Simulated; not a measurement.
# Re (P6_3/mmc): ballistic conductance, part 3 of 3

Wanted: the ballistic conductance of Re (P6_3/mmc) along low-index directions, as a figure of merit for narrow wires.

unnamed code; plane-wave DFT, PBE, PAW files; ballistic transport by layer matching (Landauer), zero bias.

So far, lead conductance per cell (G₀): step 3 (current along the normal of (001)) 1.32.

### 7. Transmission mesh of span 20 Å

This step: plane-wave DFT, PBE, PAW files; ballistic transport by layer matching (Landauer), zero bias.

System of this step: Re. The structure is hexagonal, space group P6_3/mmc (No. 194). The conventional cell has a = 2.761 Å, b = 2.761 Å, c = 4.458 Å, α = 90.00°, β = 90.00°, γ = 120.00°. Re has 12 Re at 2.74 to 2.76 Å nearest. built on the (0 0 1) plane.

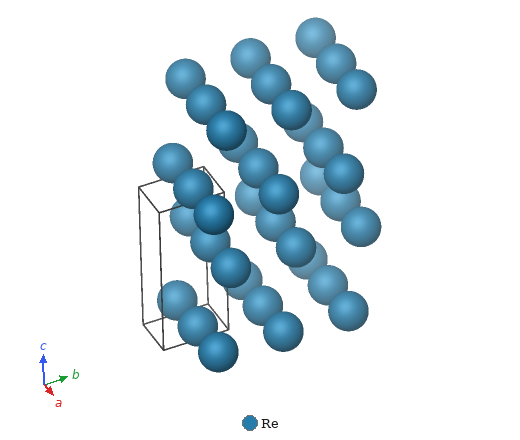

The cell of this step (rhenium blue). 3×3×2 cells are drawn.

The input, input.yaml:

```yaml
crystal:
  lattice:
    - [2.7608, 0.0, 0.0]
    - [-1.3804, 2.3909229348, 0.0]
    - [0.0, 0.0, 4.4582]
  atoms:
    - { symbol: Re, position: [0.6666666667, 0.3333333333, 0.25] }
    - { symbol: Re, position: [0.3333333333, 0.6666666667, 0.75] }
hamiltonian:
  xc: pbe
scf:
  occupations: { method: methfessel_paxton, width: 0.05 }
kpoints:
  mp_grid: { grid: [16, 16, 9] }
output:
  transmission:
    leads: [[0, 0]]
    kmesh: [10, 10]
    e_range: [-0.27, 0.27]
    de: 0.036
```

Command:

```sh
$ dft run input.yaml --threads 4 --pin off --max-ram 15360MiB --backend cpu --events-out ev --progress --plain --runs-dir out
```

Numbers of over 12 decimals in the logs are rounded to 6 here.

Output:

```text
[...]
Crystal: 2 atoms, lattice volume = 29.428 Å³
Basis set: ecut = 420 eV, 573 PW (Γ)
Bands: 19, of which v1, the nominal top of the filled ones, is band 15 counted from 1 (14 counted from 0)
Symmetry: 24 space group operations
[...]
k-points: 150 of 2304
[...]
SCF iter   1: F=—  HF=-21736.141965 eV  |F-HF|=—  |Δ(HF+E_count)|=         —  Δρ=7.94e-3  dr2=6.56e-3  ethr=1.77e-3  ⟨swp⟩=5.6  Hψ=12854  notcnv=0
[...]
SCF iter   5: F=-21736.145428 eV  HF=-21736.145428 eV  |F-HF|=1.47e-9  |Δ(HF+E_count)|=   1.14e-7  S|Δr|=    0.00e0  Δρ=1.17e-5  dr2=1.90e-8  ethr=3.33e-10  ⟨swp⟩=4.2  Hψ=9033  notcnv=0
SCF 1 converged in 5 iterations: F = -21736.145428 eV  dr2 = 1.90e-8
[...]
transmission: 16 of 112 steps passed
transmission: 24 of 112 steps passed
[...]
transmission: 112 of 112 steps passed
SCF converged after 5 iterations
[...]
Free energy (F): -21736.145428 eV
[...]
Internal energy: -21736.145015 eV  (E = F + TS)
E sigma→0 (E₀):  -21736.145325 eV
Entropy (-TS):   -0.000414 eV (-0.207 meV/atom)
Fermi energy:    23.959739 eV
[...]
--- Band table (eV; the first three rows and the last of 150) ---
  k-point 0: bands = [... 11 lower, 22.4138, 22.4142, 23.2526, 23.2526, 24.1813, 24.1813, 24.5989, 27.3635]
  k-point 1: bands = [... 11 lower, 22.3402, 22.3402, 23.1589, 23.1589, 24.1785, 24.3911, 24.3911, 27.3815]
  k-point 2: bands = [... 11 lower, 22.2162, 22.2162, 22.9227, 22.9227, 23.2298, 24.9087, 24.9087, 27.3718]
  k-point 149: bands = [... 11 lower, 20.4476, 21.7719, 21.8802, 23.8867, 24.2956, 27.3291, 27.5026, 32.7087]
--- Transmission ---
  basis      : 55 plane waves across, 8 finite elements along
  points     : 14, standing for a mesh of 10 x 10
[...]
crystal 0  : Re2, at the sites [0, 0], period 4.4582 Å: whole cells are its period
[...]
filled         : 32.4 meV under the level at which it is neutral
    channels       : 1.480000e0 a spin
[...]
slowest decay  : 0.0658 /Å at (0.1000, 0.1000)
```

Wall time 4 s (4 threads of Arm Neoverse V2, shared host); peak memory 0.34 GiB; 11 s of CPU time.

The run finished with changed settings (output.transmission.kmesh = [10, 10]); it serves as a test.

### 8. Transmission mesh of span 40 Å

This rung of the mesh ladder takes 18×18 points.

Edit input.yaml of step 7 so:

```diff
@@ -17,3 +17,3 @@
     leads: [[0, 0]]
-    kmesh: [10, 10]
+    kmesh: [18, 18]
     e_range: [-0.27, 0.27]
```

Output:

```text
[...]
Crystal: 2 atoms, lattice volume = 29.428 Å³
Basis set: ecut = 420 eV, 573 PW (Γ)
Bands: 19, of which v1, the nominal top of the filled ones, is band 15 counted from 1 (14 counted from 0)
Symmetry: 24 space group operations
[...]
k-points: 150 of 2304
[...]
SCF iter   1: F=—  HF=-21736.141965 eV  |F-HF|=—  |Δ(HF+E_count)|=         —  Δρ=7.94e-3  dr2=6.56e-3  ethr=1.77e-3  ⟨swp⟩=5.6  Hψ=12854  notcnv=0
[...]
SCF iter   5: F=-21736.145428 eV  HF=-21736.145428 eV  |F-HF|=1.47e-9  |Δ(HF+E_count)|=   1.14e-7  S|Δr|=    0.00e0  Δρ=1.17e-5  dr2=1.90e-8  ethr=3.33e-10  ⟨swp⟩=4.2  Hψ=9033  notcnv=0
SCF 1 converged in 5 iterations: F = -21736.145428 eV  dr2 = 1.90e-8
[...]
transmission: 32 of 296 steps passed
transmission: 64 of 296 steps passed
[...]
transmission: 296 of 296 steps passed
SCF converged after 5 iterations
[...]
Free energy (F): -21736.145428 eV
[...]
Internal energy: -21736.145015 eV  (E = F + TS)
E sigma→0 (E₀):  -21736.145325 eV
Entropy (-TS):   -0.000414 eV (-0.207 meV/atom)
Fermi energy:    23.959739 eV
[...]
--- Band table (eV; the first three rows and the last of 150) ---
  k-point 0: bands = [... 11 lower, 22.4138, 22.4142, 23.2526, 23.2526, 24.1813, 24.1813, 24.5989, 27.3635]
  k-point 1: bands = [... 11 lower, 22.3402, 22.3402, 23.1589, 23.1589, 24.1785, 24.3911, 24.3911, 27.3815]
  k-point 2: bands = [... 11 lower, 22.2162, 22.2162, 22.9227, 22.9227, 23.2298, 24.9087, 24.9087, 27.3718]
  k-point 149: bands = [... 11 lower, 20.4476, 21.7719, 21.8802, 23.8867, 24.2956, 27.3291, 27.5026, 32.7087]
--- Transmission ---
  basis      : 55 plane waves across, 8 finite elements along
  points     : 37, standing for a mesh of 18 x 18
[...]
crystal 0  : Re2, at the sites [0, 0], period 4.4582 Å: whole cells are its period
[...]
filled         : 22.2 meV under the level at which it is neutral
    channels       : 1.277778e0 a spin
[...]
slowest decay  : 0.0175 /Å at (0.1111, 0.1111)
```

Run time: 8.7 s. Hardware: 4 threads; peak memory 0.34 GiB.

The run finished with changed settings (output.transmission.kmesh = [18, 18]); it serves as a test.

### 9. Transmission mesh of span 130 Å: output.transmission.kmesh = [56, 56]

This rung of the mesh ladder takes 56×56 points.

Edit input.yaml of step 8 so:

```diff
@@ -17,3 +17,3 @@
     leads: [[0, 0]]
-    kmesh: [18, 18]
+    kmesh: [56, 56]
     e_range: [-0.27, 0.27]
```

Output:

```text
[...]
Crystal: 2 atoms, lattice volume = 29.428 Å³
Basis set: ecut = 420 eV, 573 PW (Γ)
Bands: 19, of which v1, the nominal top of the filled ones, is band 15 counted from 1 (14 counted from 0)
Symmetry: 24 space group operations
[...]
k-points: 150 of 2304
[...]
SCF iter   1: F=—  HF=-21736.141965 eV  |F-HF|=—  |Δ(HF+E_count)|=         —  Δρ=7.94e-3  dr2=6.56e-3  ethr=1.77e-3  ⟨swp⟩=5.6  Hψ=12854  notcnv=0
[...]
SCF iter   5: F=-21736.145428 eV  HF=-21736.145428 eV  |F-HF|=1.47e-9  |Δ(HF+E_count)|=   1.14e-7  S|Δr|=    0.00e0  Δρ=1.17e-5  dr2=1.90e-8  ethr=3.33e-10  ⟨swp⟩=4.2  Hψ=9033  notcnv=0
SCF 1 converged in 5 iterations: F = -21736.145428 eV  dr2 = 1.90e-8
[...]
transmission: 232 of 2320 steps passed
transmission: 464 of 2320 steps passed
[...]
transmission: 2320 of 2320 steps passed
SCF converged after 5 iterations
[...]
Free energy (F): -21736.145428 eV
[...]
Internal energy: -21736.145015 eV  (E = F + TS)
E sigma→0 (E₀):  -21736.145325 eV
Entropy (-TS):   -0.000414 eV (-0.207 meV/atom)
Fermi energy:    23.959739 eV
[...]
--- Band table (eV; the first three rows and the last of 150) ---
  k-point 0: bands = [... 11 lower, 22.4138, 22.4142, 23.2526, 23.2526, 24.1813, 24.1813, 24.5989, 27.3635]
  k-point 1: bands = [... 11 lower, 22.3402, 22.3402, 23.1589, 23.1589, 24.1785, 24.3911, 24.3911, 27.3815]
  k-point 2: bands = [... 11 lower, 22.2162, 22.2162, 22.9227, 22.9227, 23.2298, 24.9087, 24.9087, 27.3718]
  k-point 149: bands = [... 11 lower, 20.4476, 21.7719, 21.8802, 23.8867, 24.2956, 27.3291, 27.5026, 32.7087]
--- Transmission ---
  basis      : 55 plane waves across, 8 finite elements along
  points     : 290, standing for a mesh of 56 x 56
[...]
crystal 0  : Re2, at the sites [0, 0], period 4.4582 Å: whole cells are its period
[...]
filled         : 19.2 meV under the level at which it is neutral
    channels       : 1.275510e0 a spin
[...]
slowest decay  : 0.0123 /Å at (0.0536, 0.0000)
```

Wall time 64 s (4 threads); peak memory 0.34 GiB.

Numbers from this step:

```yaml
free_energy: -21736.1454 eV
fermi_energy: 23.96 eV
cell_area: 6.601 Å²
ballistic_conductance_of_the_lead: 1.53e15 S/m²
estimated_errors_of_the_lead_s_conductance: 0, 1.4, 0.3 % (band edges, k-mesh, distance from neutral)
lead_conductance_per_cell: 1.303 G₀
```

Per spin. The open channels, zone mean, lead by energy, zero at the Fermi level:

| energy (eV) | open channels, zone mean, lead |
| --- | --- |
| -0.270 | 1.41 |
| -0.234 | 1.38 |
| -0.198 | 1.32 |
| -0.162 | 1.34 |
| -0.126 | 1.34 |
| -0.090 | 1.34 |
| -0.054 | 1.32 |
| -0.018 | 1.31 |
| 0.018 | 1.28 |
| 0.054 | 1.31 |
| 0.090 | 1.30 |
| 0.126 | 1.31 |
| 0.162 | 1.30 |
| 0.198 | 1.31 |
| 0.234 | 1.32 |
| 0.270 | 1.32 |

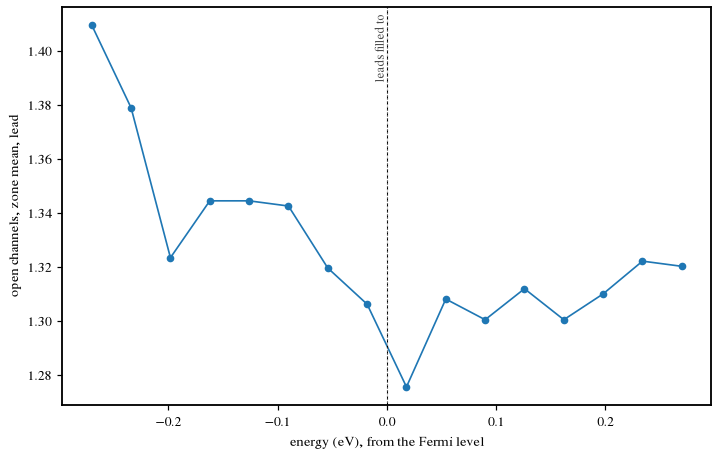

Open channels, zone mean, lead, plotted against energy.

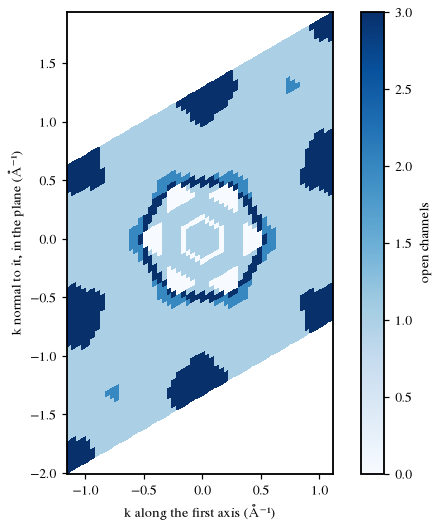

Open channels over k1 and k2. At -0.0180 eV from the Fermi level (the log's summary may quote the solved energy on the other side of it).

K parallel (0, 0); listed up to 1.5 Å⁻¹. Table of Im kz of the slowest decaying states by energy, zero at the Fermi level:

| energy (eV) | decay 1 (Å⁻¹) | decay 2 (Å⁻¹) | decay 3 (Å⁻¹) | decay 4 (Å⁻¹) |
| --- | --- | --- | --- | --- |
| -0.270 | 0.211 | 0.300 | 0.507 | 1.47 |
| -0.234 | 0.205 | 0.309 | 0.512 | 1.47 |
| -0.198 | 0.198 | 0.318 | 0.518 | 1.47 |
| -0.162 | 0.191 | 0.327 | 0.523 | 1.46 |
| -0.126 | 0.183 | 0.335 | 0.528 | 1.46 |
| -0.090 | 0.174 | 0.343 | 0.533 | 1.46 |
| -0.054 | 0.165 | 0.350 | 0.539 | 1.45 |
| -0.018 | 0.155 | 0.357 | 0.544 | 1.45 |
| 0.018 | 0.144 | 0.364 | 0.548 | 1.45 |
| 0.054 | 0.131 | 0.370 | 0.553 | 1.44 |
| 0.090 | 0.117 | 0.376 | 0.558 | 1.44 |
| 0.126 | 0.101 | 0.381 | 0.563 | 1.44 |
| 0.162 | 0.0798 | 0.387 | 0.567 | 1.43 |
| 0.198 | 0.0504 | 0.392 | 0.572 | 1.43 |
| 0.234 | 0.397 | 0.576 | 1.43 | - |
| 0.270 | 0.401 | 0.581 | 1.42 | - |

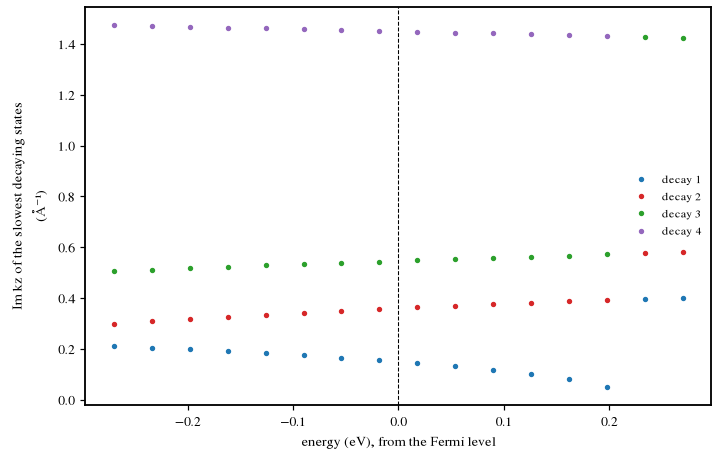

Im kz of the slowest decaying states, plotted against energy.

### 10. Conductance against the mesh

This step: plane-wave DFT, PBE, PAW files; ballistic transport by layer matching (Landauer), zero bias; conductance against the mesh across the current.

Ballistic conductance of the lead against span of the mesh:

| span of the mesh (Å) | ballistic conductance of the lead (S/m²) |
| --- | --- |
| 20.0 | 1.7e15 |
| 40.0 | 1.5e15 |
| 80.0 | 1.5e15 |
| 130.0 | 1.5e15 |

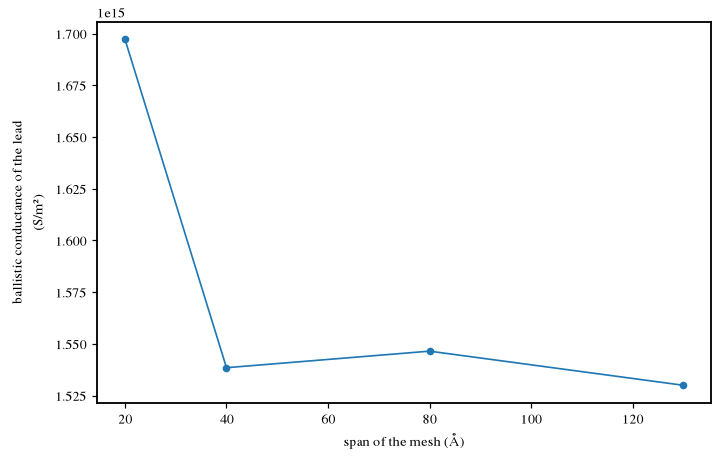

Ballistic conductance of the lead against span of the mesh.

### 11. Summary of results

```yaml
sharvin_conductance_along_the_normal_of_001: 1.5e15 S/m²
sharvin_conductance_along_the_normal_of_100: 1.1e15 S/m²
sharvin_conductance_along_the_normal_of_101: 1.2e15 S/m²
dos_at_the_fermi_level_per_atom: 0.755 states/eV an atom
r_m_s_fermi_speed: 6.6e5 m/s
resistivity_x_relaxation_time: 8.4e-22 Ω m s
```

**Reading.** Re (P6_3/mmc) conducts ballistically at 1.1 to 1.5×10¹⁵ S/m², near copper's free-electron value, G0 k_F²/4π = 1.14×10¹⁵ S/m² for k_F = 1.36 Å⁻¹. The mean over these directions is 1.3×10¹⁵ S/m²; for a spherical Fermi surface 3/(4 G/A) would give ρλ = 5.7×10⁻¹⁶ Ω m², and narrow wires want a small ρλ. The best direction conducts 35 % more than the worst, well beyond the error estimate of up to 8.2 % for each. This Fermi surface has several sheets, so the spherical formula is a guide alone. With the measured resistivity, 17.2 µΩ cm at 273 K (CRC Handbook of Chemistry and Physics, 84th ed., 2003, Electrical Resistivity of Pure Metals), ρτ gives a relaxation time of 4.9 fs and a mean free path near 3.2 nm. A ballistic conductance counts channels; it says nothing of how often electrons scatter. Spin-orbit coupling is left out, which matters for Re. Among the rungs at advised settings, the program's error estimates for the conductances, leads' steps apart, run from 2.2 to 8.2 %.

[Logs are printed without paths, hosts, clocks, repeated set-up lines and the standing remarks that a program may print on its own settings, such as how far it seeks lower states.]

[Hosts, paths, dates, database ids (printed as entryN), source tags and the programs' standing remarks are cut or masked in the printed files.]
